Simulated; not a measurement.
**SnS2 (Berndtite-2T, P-3m1): from the cell to its phonons**

How does SnS2 (Berndtite-2T, P-3m1) vibrate, and is this structure a minimum?

Main program and level: unnamed code; DFT PBEsol, scalar-relativistic, plane waves, PAW.

**What experiment says.**

“Chemical bonding origin of the unexpected isotropic physical properties in thermoelectric Mg3Sb2 and related materials” (2018, pmc:6226478) quotes from earlier work for SnS2, trigonal CdI2-type (bulk crystal, 300 K): lattice constant a 3.6456 ± 0.0004 Å [literature value quoted from an earlier work]; lattice constant c 5.8934 ± 0.0011 Å [literature value quoted from an earlier work].

For SnS2, 2H-SnS2 (trigonal, CdI2 type) (bulk 2H-SnS2 from literature), “Low-Frequency Raman Spectroscopy of Few-Layer 2H-SnS2” (2018, arxiv:1807.02214) quotes earlier work: Raman mode (Eg, bulk) 205.5 cm⁻¹ [literature value quoted in the introduction]; Raman mode (A1g, bulk) 315 cm⁻¹ [literature value quoted in the introduction].

The database entry behind the starting cell differs from later determinations by our own check (c about 0.5 % short), so it need not match the best structure at ambient conditions.

## 1. The starting structure

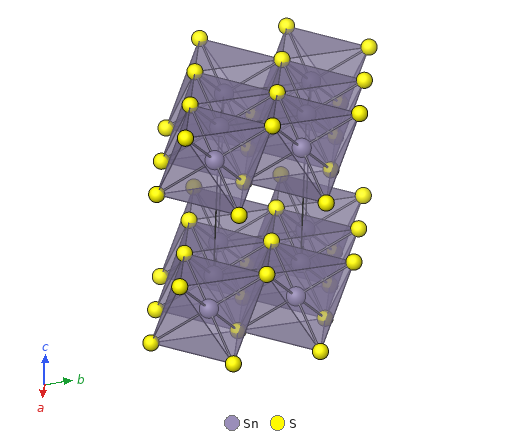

Start, viewed slightly off an axis; tin purple, sulfur yellow. 2×1×1 cells are drawn. Some periodic images of atoms are drawn too.

## 2. Relaxation

Harmonic phonons are second derivatives at a point where the forces vanish, and they are wanted at zero stress, so atoms and cell are relaxed first.

Input file input.yaml:

```yaml
crystal:
  lattice:
    - [3.639, 0.0, 0.0]
    - [-1.8195, 3.1514664444, 0.0]
    - [0.0, 0.0, 5.868]
  atoms:
    - { symbol: Sn, position: [0.0, 0.0, 0.0] }
    - { symbol: S, position: [0.3333333333, 0.6666666667, 0.25] }
    - { symbol: S, position: [0.6666666667, 0.3333333333, 0.75] }
kpoints:
  mp_grid: { grid: [9, 9, 4] }
hamiltonian:
  xc: pbesol
scf:
  occupations: { method: gaussian, width: 0.02 }
output:
  forces: true
  stress: true
  eigenvalues: true
relax:
  adjacent_minimum: "off"
  f_tol: 0.005
  max_steps: 80
  cell: { stress_tol: 0.05 }
```

On the command line:

```sh
$ dft run input.yaml --threads 4 --pin off --max-ram 14336MiB --backend cpu --events-out ev --progress --plain --runs-dir out
```

Numbers of over 12 decimals in the logs are rounded to 6 here.

The program printed:

```text
Engine: dft, aarch64-unknown-linux-gnu
Pseudopotentials: kind: paw
Pseudopotential: Sn, paw, valence charge 14, recommended cutoff 420 eV (normal), Sn.paw
Pseudopotential: S, paw, valence charge 6, recommended cutoff 420 eV (normal), S.paw
Functional definition: PBEsol
  exchange = pbesol_x
  correlation = pbesol_c
Crystal: 3 atoms, lattice volume = 67.295 Å³
Basis set: ecut = 420 eV, 1315 PW (Γ), exchange–correlation on 50×50×80 points (8 copies of the dense FFT grid, shifted against one another)
Bands: 17, of which v1, the nominal top of the filled ones, is band 13 counted from 1 (12 counted from 0)
Symmetry: 12 space group operations
Space group: P-3m1 (ITA 164), of the structure as read, at distance tolerance 4.1e-5 Å
k-points: 43 of 324
Non-local potential: Sn, projectors of the file, l = 0: 2, l = 1: 2, l = 2: 2, l = 3: 2
Non-local potential: S, projectors of the file, l = 0: 2, l = 1: 2, l = 2: 2
PAW form: soft (Blöchl's): semilocal exchange-correlation on the pseudo side does not see the compensation charge
PAW frozen core: Sn, regenerated for the run's functional, and the local potential with it (the file was generated under x = pbe(κ = 0.804, μ = 0.219515), c = pbe(β = 0.066725))
PAW frozen core: S, regenerated for the run's functional, and the local potential with it (the file was generated under x = pbe(κ = 0.804, μ = 0.219515), c = pbe(β = 0.066725))
PAW one-centre angular grid: Sn, 590 points (default); XC on 64 Gauss nodes
PAW one-centre angular grid: S, 110 points (default); XC on 64 Gauss nodes
Initial density: superposition of atomic densities (neutral atoms: chi_scale 0, normalization atom), corrected by the library's trained network
Initial wavefunctions: pseudopotential atomic-orbital guess
Functional: x = pbesol(κ = 0.804, μ = 0.123457), c = pbesol(β = 0.046)
SCF iter   1: F=—  HF=-7720.835586 eV  |F-HF|=—  |Δ(HF+E_count)|=         —  Δρ=4.88e-3  dr2=2.66e-2  ethr=1.77e-3  ⟨swp⟩=6.5  Hψ=4385  notcnv=0
preconditioner: auto → Resta (q_TF=auto, 2.328 Å⁻¹)  ε∞=3.1  [insulator: Δε(μ)=1.299 eV  Ē_g=16.026 eV  σ=0.020 eV  W_gap=1.00  n_scr=22 (ndim 8)  ℏωp=23.1 eV  f_vac=0.022  D(μ)=0.00/eV (n_scr^D=0)  ε∞_Penn≈3.1]
SCF iter   2: F=—  HF=-7720.827344 eV  |F-HF|=—  |Δ(HF+E_count)|=   8.24e-3  Δρ=1.82e-3  dr2=2.56e-3  ethr=1.02e-4  ⟨swp⟩=2.6  Hψ=1367  notcnv=0
SCF iter   3: F=—  HF=-7720.826797 eV  |F-HF|=—  |Δ(HF+E_count)|=   5.46e-4  Δρ=4.89e-4  dr2=1.36e-4  ethr=9.84e-6  ⟨swp⟩=2.0  Hψ=1462  notcnv=0
SCF iter   4: F=—  HF=-7720.826826 eV  |F-HF|=—  |Δ(HF+E_count)|=   2.81e-5  Δρ=1.86e-4  dr2=2.24e-5  ethr=5.22e-7  ⟨swp⟩=2.0  Hψ=1252  notcnv=0
SCF iter   5: F=—  HF=-7720.826899 eV  |F-HF|=—  |Δ(HF+E_count)|=   7.30e-5  Δρ=2.68e-5  dr2=5.17e-7  ethr=8.60e-8  ⟨swp⟩=2.3  Hψ=964  notcnv=0
SCF iter   6: F=-7720.826900 eV  HF=-7720.826900 eV  |F-HF|=6.73e-8  |Δ(HF+E_count)|=   9.23e-7  Δρ=6.24e-6  dr2=2.56e-8  ethr=3.85e-10  ⟨swp⟩=6.0  Hψ=3585  notcnv=0
SCF 1 converged in 6 iterations: F = -7720.826900 eV  dr2 = 2.56e-8
  greatest PAW one-centre occupation: 0.994 electrons in one spin orbital (limit 2), on the Sn atom at site 0 (counted from 0), in its partial waves of l = 2
relax step   1: F+E_penalty+E_count = -7720.82689957 eV  Δ(F+E_penalty+E_count) = +0.000e0 eV  max|allowed force component| = 1.006e-1 eV/Å  Δτ_max = 0.0000 Å  P = +1.164 GPa  Ω = 67.295 Å³  (6 SCF iters, dr2 threshold 1.00e-7 eV, accepted)
Crystal: 3 atoms, lattice volume = 69.282 Å³
Basis set: ecut = 420 eV, 1363 PW (Γ), exchange–correlation on 50×50×80 points (8 copies of the dense FFT grid, shifted against one another)
Initial density: handed on by an earlier stage of this run
Initial wavefunctions: those handed on with the density
iter 1 solved again at ethr=8.88e-6 eV; its pass at ethr=3.10e-3 eV (dr2=2.31e-3 eV) is discarded
SCF iter   1: F=—  HF=-7720.831026 eV  |F-HF|=—  |Δ(HF+E_count)|=         —  Δρ=1.52e-3  dr2=2.27e-3  ethr=8.88e-6  ⟨swp⟩=2.8  Hψ=5077  notcnv=0
preconditioner: auto → Resta (q_TF=auto, 2.317 Å⁻¹)  ε∞=3.0  [insulator: Δε(μ)=1.363 eV  Ē_g=15.942 eV  σ=0.020 eV  W_gap=1.00  n_scr=22 (ndim 8)  ℏωp=22.7 eV  f_vac=0.026  D(μ)=0.00/eV (n_scr^D=0)  ε∞_Penn≈3.0]
SCF iter   2: F=—  HF=-7720.830423 eV  |F-HF|=—  |Δ(HF+E_count)|=   6.03e-4  Δρ=7.05e-4  dr2=4.07e-4  ethr=8.72e-6  ⟨swp⟩=2.1  Hψ=890  notcnv=0
SCF iter   3: F=—  HF=-7720.830356 eV  |F-HF|=—  |Δ(HF+E_count)|=   6.67e-5  Δρ=1.50e-4  dr2=1.73e-5  ethr=1.57e-6  ⟨swp⟩=2.2  Hψ=1080  notcnv=0
SCF iter   4: F=—  HF=-7720.830409 eV  |F-HF|=—  |Δ(HF+E_count)|=   5.23e-5  Δρ=4.55e-5  dr2=2.30e-6  ethr=6.65e-8  ⟨swp⟩=2.3  Hψ=1048  notcnv=0
SCF iter   5: F=-7720.830411 eV  HF=-7720.830411 eV  |F-HF|=1.85e-7  |Δ(HF+E_count)|=   2.12e-6  Δρ=1.21e-5  dr2=1.63e-7  ethr=1.15e-9  ⟨swp⟩=3.7  Hψ=3165  notcnv=0
SCF 2 converged in 5 iterations: F = -7720.830411 eV  dr2 = 1.63e-7
relax step   2: F+E_penalty+E_count = -7720.83041102 eV  Δ(F+E_penalty+E_count) = -3.511e-3 eV  max|allowed force component| = 1.752e-2 eV/Å  Δτ_max = 0.0181 Å  P = -0.349 GPa  Ω = 69.282 Å³  energy of the carried Pulay correction = -5.515e-4 eV  (5 SCF iters, dr2 threshold 3.00e-7 eV, accepted)
Crystal: 3 atoms, lattice volume = 69.134 Å³
iter 1 solved again at ethr=5.84e-7 eV; its pass at ethr=3.10e-3 eV (dr2=1.52e-4 eV) is discarded
SCF iter   1: F=—  HF=-7720.831511 eV  |F-HF|=—  |Δ(HF+E_count)|=         —  Δρ=3.95e-4  dr2=1.56e-4  ethr=5.84e-7  ⟨swp⟩=3.0  Hψ=4888  notcnv=0
preconditioner: auto → Resta (q_TF=auto, 2.318 Å⁻¹)  ε∞=3.0  [insulator: Δε(μ)=1.390 eV  Ē_g=15.968 eV  σ=0.020 eV  W_gap=1.00  n_scr=22 (ndim 8)  ℏωp=22.8 eV  f_vac=0.025  D(μ)=0.00/eV (n_scr^D=0)  ε∞_Penn≈3.0]
SCF iter   2: F=—  HF=-7720.831519 eV  |F-HF|=—  |Δ(HF+E_count)|=   8.39e-6  Δρ=2.07e-4  dr2=3.27e-5  ethr=5.84e-7  ⟨swp⟩=2.0  Hψ=876  notcnv=0
SCF iter   3: F=—  HF=-7720.831511 eV  |F-HF|=—  |Δ(HF+E_count)|=   8.02e-6  Δρ=4.28e-5  dr2=1.94e-6  ethr=1.26e-7  ⟨swp⟩=2.2  Hψ=1027  notcnv=0
SCF iter   4: F=-7720.831511 eV  HF=-7720.831511 eV  |F-HF|=2.48e-8  |Δ(HF+E_count)|=   1.64e-7  Δρ=1.26e-5  dr2=9.82e-8  ethr=1.15e-9  ⟨swp⟩=6.6  Hψ=3554  notcnv=0
SCF 3 converged in 4 iterations: F = -7720.831511 eV  dr2 = 9.82e-8
relax step   3: F+E_penalty+E_count = -7720.83151118 eV  Δ(F+E_penalty+E_count) = -1.100e-3 eV  max|allowed force component| = 3.698e-2 eV/Å  Δτ_max = 0.0004 Å  P = -0.120 GPa  Ω = 69.134 Å³  energy of the carried Pulay correction = -5.110e-4 eV  (4 SCF iters, dr2 threshold 3.00e-7 eV, accepted)
[...]
relax step   4: F+E_penalty+E_count = -7720.83193925 eV  Δ(F+E_penalty+E_count) = -4.281e-4 eV  max|allowed force component| = 1.465e-4 eV/Å  Δτ_max = 0.0115 Å  P = +0.078 GPa  Ω = 69.462 Å³  energy of the carried Pulay correction = -6.006e-4 eV  (5 SCF iters, dr2 threshold 8.55e-8 eV, accepted)
[...]
relax step   5: F+E_penalty+E_count = -7720.83197725 eV  Δ(F+E_penalty+E_count) = -3.799e-5 eV  max|allowed force component| = 3.939e-3 eV/Å  Δτ_max = 0.0078 Å  P = +0.050 GPa  Ω = 69.835 Å³  energy of the carried Pulay correction = -7.019e-4 eV  (5 SCF iters, dr2 threshold 2.36e-8 eV, accepted)
[...]
relax step   6: F+E_penalty+E_count = -7720.83195306 eV  Δ(F+E_penalty+E_count) = +2.419e-5 eV  max|allowed force component| = 6.076e-4 eV/Å  Δτ_max = 0.0023 Å  P = +0.006 GPa  Ω = 69.979 Å³  energy of the carried Pulay correction = -7.411e-4 eV  (5 SCF iters, dr2 threshold 6.60e-9 eV, accepted)
Basis set: ecut = 420 eV, 1341 PW (Γ), exchange–correlation on 50×50×90 points (8 copies of the dense FFT grid, shifted against one another)
Initial wavefunctions: pseudopotential atomic-orbital guess (no wavefunctions were taken with the density)
iter 1 solved again at ethr=3.25e-7 eV; its pass at ethr=3.10e-3 eV (dr2=8.44e-5 eV) is discarded
SCF iter   1: F=—  HF=-7720.832747 eV  |F-HF|=—  |Δ(HF+E_count)|=         —  Δρ=4.21e-5  dr2=1.73e-7  ethr=3.25e-7  ⟨swp⟩=3.3  Hψ=6410  notcnv=0
preconditioner: auto → Resta (q_TF=auto, 2.313 Å⁻¹)  ε∞=3.0  [insulator: Δε(μ)=1.464 eV  Ē_g=15.975 eV  σ=0.020 eV  W_gap=1.00  n_scr=22 (ndim 8)  ℏωp=22.6 eV  f_vac=0.029  D(μ)=0.00/eV (n_scr^D=0)  ε∞_Penn≈3.0]
SCF iter   2: F=—  HF=-7720.832766 eV  |F-HF|=—  |Δ(HF+E_count)|=   1.89e-5  Δρ=2.11e-5  dr2=4.55e-8  ethr=6.64e-10  ⟨swp⟩=2.1  Hψ=1266  notcnv=0
SCF iter   3: F=—  HF=-7720.832766 eV  |F-HF|=—  |Δ(HF+E_count)|=   1.79e-7  Δρ=4.69e-6  dr2=3.28e-9  ethr=1.75e-10  ⟨swp⟩=2.8  Hψ=1270  notcnv=0
SCF iter   4: F=—  HF=-7720.832766 eV  |F-HF|=—  |Δ(HF+E_count)|=   7.61e-9  Δρ=4.38e-7  dr2=1.81e-10  ethr=1.26e-11  ⟨swp⟩=2.7  Hψ=1228  notcnv=0
SCF iter   5: F=-7720.832766 eV  HF=-7720.832766 eV  |F-HF|=1.46e-11  |Δ(HF+E_count)|=  2.18e-11  Δρ=1.35e-7  dr2=1.10e-11  ethr=1.00e-12  ⟨swp⟩=6.7  Hψ=3514  notcnv=0
SCF 7 converged in 5 iterations: F = -7720.832766 eV  dr2 = 1.10e-11
relax step   7: F+E_penalty+E_count = -7720.83276634 eV  Δ(F+E_penalty+E_count) = -8.133e-4 eV  max|allowed force component| = 1.655e-5 eV/Å  Δτ_max = 0.0000 Å  P = +0.008 GPa  Ω = 69.979 Å³  stress off target by 1.52e-2 GPa  SCF on the basis re-selected at this cell (its energy is not comparable with the rows above)  (5 SCF iters)
basis re-selected at this cell: Δ(F+E_penalty+E_count) = -8.133e-4 eV, ΔP = +0.001 GPa vs the last step (what re-selecting the basis moved, of the pressure what is left beyond the Pulay correction that the steps carried, after the strain that the cell walked since its last selection, with what the two solves' SCF thresholds leave and, on support functions, any second-order correction that the steps lacked; it is no measure of the basis error at this ecutwfc). The dense FFT grid was sized anew with the basis: this SCF ran on 25×25×45 points, the steps before it on 25×25×40, so part of this shift can come from that change (see relax.cell in the input reference). [rest of the remark cut]
SCF converged after 5 iterations
Free energy (F): -7720.832766 eV
Harris-Foulkes:  -7720.832766 eV  (|F-HF|=1.46e-11)
Internal energy: -7720.832766 eV  (E = F + TS)
E sigma→0 (E₀):  -7720.832766 eV
Fermi energy:    6.673328 eV
--- Per-component energies (eV) ---
  E_band       = -130.425695
  E_kinetic    = 400.456830
  E_local      = -1679.476494  (includes V_loc(G=0)·N_el)
  E_nonlocal   = 29.116085
  E_hartree    = 881.483305
  E_xc         = -569.338934
  E_vxc        = -269.353199  (∫ρ·V_xc dr)
  E_paw        = -5239.552442  (= ΣΔE_a)
  E_vpaw       = -374.135561  (= ΣTr[D̂ρ^β])
  E_aug_tail   = 0.000003  (compensation charges beyond the density's cutoff)
  E_ewald      = -1543.929858
  E_core_change = 0.408738  (= ΣΔE_core)
  E_smearing   = -0.000000  (= −TS)
  E_closure    = 0.000000  (closes the sum)
  Σ components = -7720.832766   (vs F -7720.832766, Δ=0.00e0)
--- Forces (eV/Å), atoms counted from 1 ---
  atom   1  Sn     0.00000000     0.00000000     0.00000000
  atom   2  S     -0.00000000    -0.00000000     0.00001655
  atom   3  S      0.00000000     0.00000000    -0.00001655
  max |Σ_I F_I| component: 1.85e-17 eV/Å
--- Stress (GPa, compression-positive) ---
        0.004118       0.000000       0.000000
        0.000000       0.004118      -0.000000
        0.000000      -0.000000       0.015190
  P = ⅓ Tr σ = 0.0078 GPa (0.078 kbar)
--- Band table (eV; the first three rows and the last of 43) ---
  k-point 0: bands = [... 9 lower, 5.4112, 5.7264, 5.7264, 5.9005, 7.8955, 9.5840, 11.3659, 11.3659]
  k-point 1: bands = [... 9 lower, 5.3772, 5.3772, 5.7785, 5.7785, 8.5314, 9.6140, 11.2677, 11.2677]
  k-point 2: bands = [... 9 lower, 5.3502, 5.3502, 5.8237, 5.8237, 8.9726, 9.6368, 11.1743, 11.1743]
  k-point 42: bands = [... 9 lower, 2.0232, 2.4994, 5.6051, 5.6051, 8.9544, 11.3430, 11.3430, 13.0868]
--- Relaxed structure (6 steps of the walk, 6 accepted, 1 SCFs on fresh bases) ---
  F+E_penalty+E_count = -7720.83276634 eV   max|allowed force component| = 1.655e-5 eV/Å   (the final SCF, on the basis selected at the relaxed cell)
  cell:  # Å, volume = 69.9790 Å³
    - [3.651081, 0, 9.78493517653562e-18]
    - [-1.825541, 3.161929, -4.892467588267805e-18]
    - [1.5778510474210518e-17, 0, 6.061699]
  atoms:
    - { symbol: Sn, position: [0, 0, 0] }
    - { symbol: S, position: [0.333333, 0.666667, 0.243149] }
    - { symbol: S, position: [0.666667, 0.333333, 0.756851] }
```

It took 4.7 s on 4 threads of Arm Neoverse V2, shared host; peak memory 0.39 GiB.

Relaxation path:

| step | energy less that of the first step (eV) | largest force component (eV/Å) | pressure (GPa) | volume (Å³) |
| --- | --- | --- | --- | --- |
| 1 | 0.0000 | 0.1006 | 1.16 | 67.30 |
| 2 | -0.0035 | 0.0175 | -0.35 | 69.28 |
| 3 | -0.0046 | 0.0370 | -0.12 | 69.13 |
| 4 | -0.0050 | 0.0001 | 0.08 | 69.46 |
| 5 | -0.0051 | 0.0039 | 0.05 | 69.83 |
| 6 | -0.0051 | 0.0006 | 0.01 | 69.98 |
| 7* | -0.0059 | 0.0000 | 0.01 | 69.98 |

Relaxation steps marked * repeat the geometry before them on a plane-wave basis chosen anew for their cell, so energy and pressure can jump there.

Forces are held to the 12 operations that the run works with; a distortion that breaks them can't arise in this run.

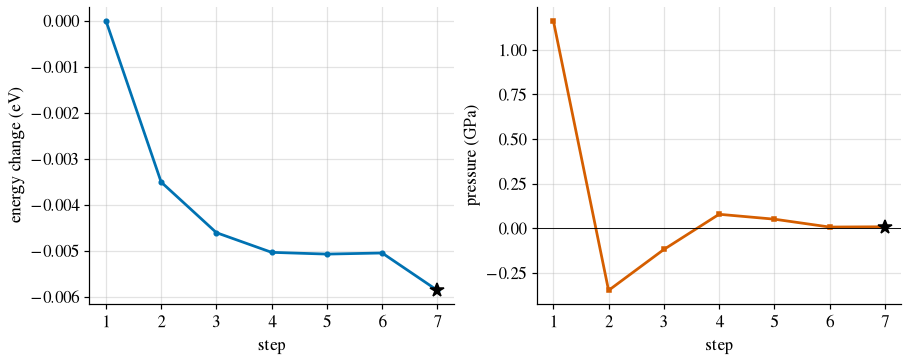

Energy and pressure along the relaxation. Stars mark steps on a basis chosen anew.

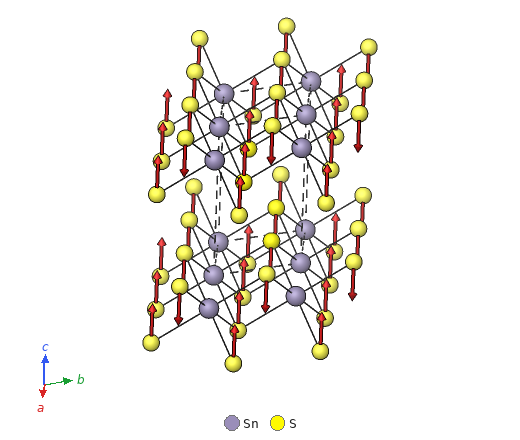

Displacements in the relaxation, exaggerated, measured against the changing cell; the longest in the cell stands for 0.04 Å. 2×1×1 cells are drawn. Some periodic images of atoms are drawn too.

| conventional cell, symmetrised | before | after | change |
| --- | --- | --- | --- |
| a (Å) | 3.639 | 3.651 | +0.3 % |
| b (Å) | 3.639 | 3.651 | +0.3 % |
| c (Å) | 5.868 | 6.062 | +3.3 % |
| volume (Å³/atom) | 22.43 | 23.33 | +4.0 % |

The atoms that moved most (Å, as changes of fractional coordinates times the final cell):

| atom | dx | dy | dz | length |
| --- | --- | --- | --- | --- |
| S2 | 0.000 | 0.000 | -0.042 | 0.042 |
| S3 | 0.000 | 0.000 | 0.042 | 0.042 |

The relaxed structure:

```xyz
3
Lattice="3.6511 0.0000 0.0000 -1.8255 3.1619 0.0000 0.0000 0.0000 6.0617" Properties=species:S:1:pos:R:3 pbc="T T T"
Sn    0.0000    0.0000    0.0000
S     0.0000    2.1080    1.4739
S     1.8255    1.0540    4.5878
```

This step gave:

- pressure: 0.007809 GPa
- gap on the k-mesh: 1.464 eV
- volume per atom: 23.33 Å³
- direct gap on mesh: 1.800 eV

In this step the volume went from 22.43 to 23.33 Å³/atom.

## 3. Relaxing to small forces for the phonons

Phonons need a cell at rest on their own settings, so the relaxation is repeated with tight tolerances on forces and stress, using the mesh and the filling of the phonon run that follows.

input.yaml, the sections that differ from step 2:

```yaml
crystal:
  lattice:
    - [3.6510812358, 0.0, 0.0]
    - [-1.8255406179, 3.1619291015, 0.0]
    - [0.0, 0.0, 6.0616989155]
  atoms:
    - { symbol: Sn, position: [0.0, 0.0, 0.0] }
    - { symbol: S, position: [0.3333333333, 0.6666666667, 0.243149399] }
    - { symbol: S, position: [0.6666666667, 0.3333333333, 0.756850601] }
scf:
  occupations: { method: fixed }
relax:
  adjacent_minimum: "off"
  f_tol: 0.001
  max_steps: 60
  cell: { stress_tol: 0.01 }
# kpoints, hamiltonian, output: as in step 2
```

The program printed:

```text
[...]
Crystal: 3 atoms, lattice volume = 69.979 Å³
Basis set: ecut = 420 eV, 1341 PW (Γ), exchange–correlation on 50×50×90 points (8 copies of the dense FFT grid, shifted against one another)
Bands: 17, of which v1, the nominal top of the filled ones, is band 13 counted from 1 (12 counted from 0)
Symmetry: 12 space group operations
[...]
k-points: 43 of 324
[...]
--- Relaxed structure (4 steps of the walk, 4 accepted, 1 SCFs on fresh bases) ---
[...]
cell:  # Å, volume = 70.0698 Å³
    - [3.650978, 0, 5.372287547459247e-19]
    - [-1.825489, 3.161839, -2.6861437737296705e-19]
    - [8.919327590082198e-19, 0, 6.069905]
  atoms:
    - { symbol: Sn, position: [0, 0, 0] }
    - { symbol: S, position: [0.333333, 0.666667, 0.242828] }
    - { symbol: S, position: [0.666667, 0.333333, 0.757172] }
[key lines of the parts left out:]
SCF converged after 6 iterations
Free energy (F): -7720.832775 eV
Fermi energy:    5.919530 eV
P = ⅓ Tr σ = 0.0025 GPa (0.025 kbar)
```

It took 3.5 s on 4 threads; peak memory 0.39 GiB; 13 s of CPU time.

Relaxation path:

| step | energy less that of the first step (eV) | largest force component (eV/Å) | pressure (GPa) | volume (Å³) |
| --- | --- | --- | --- | --- |
| 1 | 0.0000 | 0.0000 | 0.01 | 69.98 |
| 2 | 0.0000 | 0.0006 | 0.00 | 70.01 |
| 3 | 0.0000 | 0.0012 | -0.01 | 70.08 |
| 4 | 0.0000 | 0.0005 | 0.00 | 70.07 |
| 5* | 0.0000 | 0.0005 | 0.00 | 70.07 |

Relaxation steps marked * repeat the geometry before them on a plane-wave basis chosen anew for their cell, so energy and pressure can jump there.

The run keeps the 12 symmetry operations that it works with, so distortions that break them were not tested.

| conventional cell, symmetrised | before | after | change |
| --- | --- | --- | --- |
| a (Å) | 3.651 | 3.651 | -0.0 % |
| b (Å) | 3.651 | 3.651 | -0.0 % |
| c (Å) | 6.062 | 6.070 | +0.1 % |
| volume (Å³/atom) | 23.33 | 23.36 | +0.1 % |

Final coordinates:

```cif
data_structure
_symmetry_space_group_name_H-M 'P 1'
_symmetry_Int_Tables_number 1
_cell_length_a 3.6510
_cell_length_b 3.6510
_cell_length_c 6.0699
_cell_angle_alpha 90.000
_cell_angle_beta 90.000
_cell_angle_gamma 120.000
_cell_volume 70.07
loop_
_atom_site_label
_atom_site_type_symbol
_atom_site_fract_x
_atom_site_fract_y
_atom_site_fract_z
_atom_site_occupancy
Sn1 Sn 0.00000 0.00000 0.00000 1
S2 S 0.33333 0.66667 0.24283 1
S3 S 0.66667 0.33333 0.75717 1
```

This step gave:

```
pressure          : 0.002496 GPa
gap on the k-mesh : 1.470 eV
volume per atom   : 23.36 Å³
```

The largest force component left is 0.52 meV/Å and the pressure is 0.002 GPa, within the tolerances set. The cell now holds 23.36 Å³/atom.

(Part 1 of 2 ends here.)

[Logs are printed without paths, hosts, clocks, repeated set-up lines and the standing remarks that a program may print on its own settings, such as how far it seeks lower states.]

[Hosts, paths, dates, database ids (printed as entryN), source tags and the programs' standing remarks are cut or masked in the printed files.]
